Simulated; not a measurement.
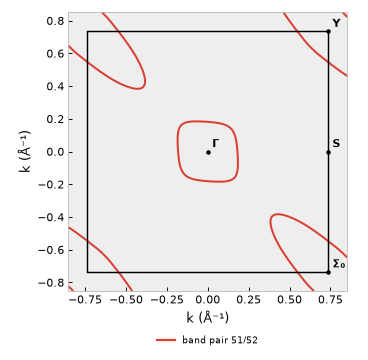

Constant-energy contours of one free-standing AuCl layer cut from the bulk crystal (space group of the slab cell Cmme), 0.30 eV below the valence-band maximum (one colour a band).

Theory: DFT PBE, spin-orbit coupling, plane waves, PAW; levels and slopes on a k mesh at the converged density. Non-magnetic. With an inversion centre and no moment every band is doubly degenerate; a pair is shown and named once. The levels come from a k mesh of 20×20×1 points. Cell and positions as given, without relaxation. The cell comes from a database of computed structures, not from a measurement.

Masses come from a second pass at points close to the extrema; at the energies drawn a band may no longer be parabolic.

Where are the valleys, how many are there, and what are their masses?

Answer. Band pair 51/52 forms the valence edge. Within this energy: one maximum at Y, principal masses 0.23 and 1.51 mₑ; one maximum at Γ, 0.08 eV below the edge, principal masses 0.52 and 0.53 mₑ.

Cost: the run behind this (4 atoms in its input) took 18 min of wall time on one thread of Arm Neoverse V1, with a peak memory of 2 GiB. The host was shared, so the time is rough. The program was a development build.
